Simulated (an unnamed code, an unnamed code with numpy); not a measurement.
# Zn2SeS: gap against pressure, fitted and tested on a withheld row

System: Zn2SeS, 2 Zn, 1 Se and 1 S in the cell, space group R3m. Cell as run: a = 6.694, b = 6.694, c = 6.694 Å, angles 33.5, 33.5, 33.5°, 4 atoms. From the study “Zn2SeS: band edges against volume”.

Method: DFT PBEsol+D4, scalar-relativistic, plane waves, PAW (unnamed code). Settings shared by all rows: cutoff 420 eV, 9×9×9 k-mesh. A parabola through the 4 points from -3.8 to 5.3 GPa with the conduction minimum at Γ gives a gap of 1.49 eV and a slope of 51 meV/GPa at zero pressure. Semilocal functionals usually give gaps that are too small, and light masses that are too light along with them. Spin–orbit coupling is left out, which can shift and split bands of the heavier elements.

Results; the value marked ? is withheld:

```
pressure (GPa)  gap (eV)
         -3.82    1.2775
         -2.07    1.3828
          2.43    1.6059
          5.31    1.7242
          9.95         ?
         17.44    2.1005
```

Fit the rows given and predict the gap at pressure = 9.95 GPa.

**Law.** While the same band edges bound the gap, it moves smoothly with the deformation; a parabola in x, the pressure holds the slope and its change. In symbols, E_g = c0 + c1 x + c2 x², with gap in eV.

**Fit.** Least squares on 5 rows gives c0 = 1.48587, c1 = 0.050204 and c2 = -8.5936e-4.

```csv
pressure (GPa),computed,fit,computed − fit
-3.82,1.2775,1.28155,-0.00405
-2.07,1.3828,1.37827,0.00453
2.43,1.6059,1.60279,0.00311
5.31,1.7242,1.72822,-0.00402
17.44,2.1005,2.10005,0.00045
```

The slope at x = 0 is 0.0502 eV per GPa.

**Prediction.** At pressure = 9.95 GPa the law predicts 1.90032 eV. The computed value is 1.8879 eV, 0.01242 below the prediction (0.7 % of it). The row lies between fitted rows, so this is an interpolation. The miss is 3.5 times the rms residual of the fit, 0.00355.

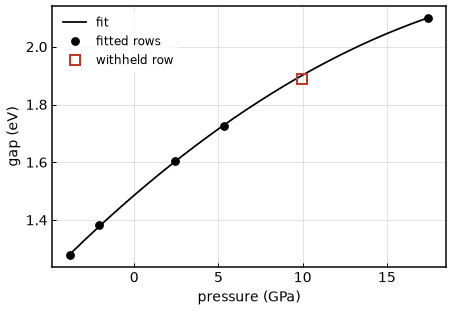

The rows, the fitted law and the withheld row.

Wall times in the study that this comes from, which may hold more runs than are used here (unnamed code, PBEsol+D4, Zn2SeS, 4 atoms, cutoff 420 eV), all on 4 threads of Arm Neoverse V2, shared host:

| run | k-mesh | dense mesh | runs | wall time |
| --- | --- | --- | --- | --- |
| SCF | 6×6×6 | – | 1 | 2 s |
| cell relaxation | 9×9×9 | – | 8 | 16 to 28 s each |
| SCF, dense-mesh levels and bands, from a saved state | 9×9×9 | 12×12×12 | 3 | 13 to 15 s each |
| SCF and states at listed k-points, from a saved state | 9×9×9 | – | 6 | 8.5 to 12 s each |
| SCF, dense-mesh levels and bands, from a saved state | 9×9×9 | 18×18×18 | 3 | 26 to 30 s each |

[Launcher and loader lines and one remark on files are left out of these logs.]

[Logs are printed without paths, hosts, clocks, repeated set-up lines and the standing remarks that a program may print on its own settings, such as how far it seeks lower states.]

[Hosts, paths, dates, database ids (printed as entryN), source tags and the programs' standing remarks are cut or masked in the printed files.]
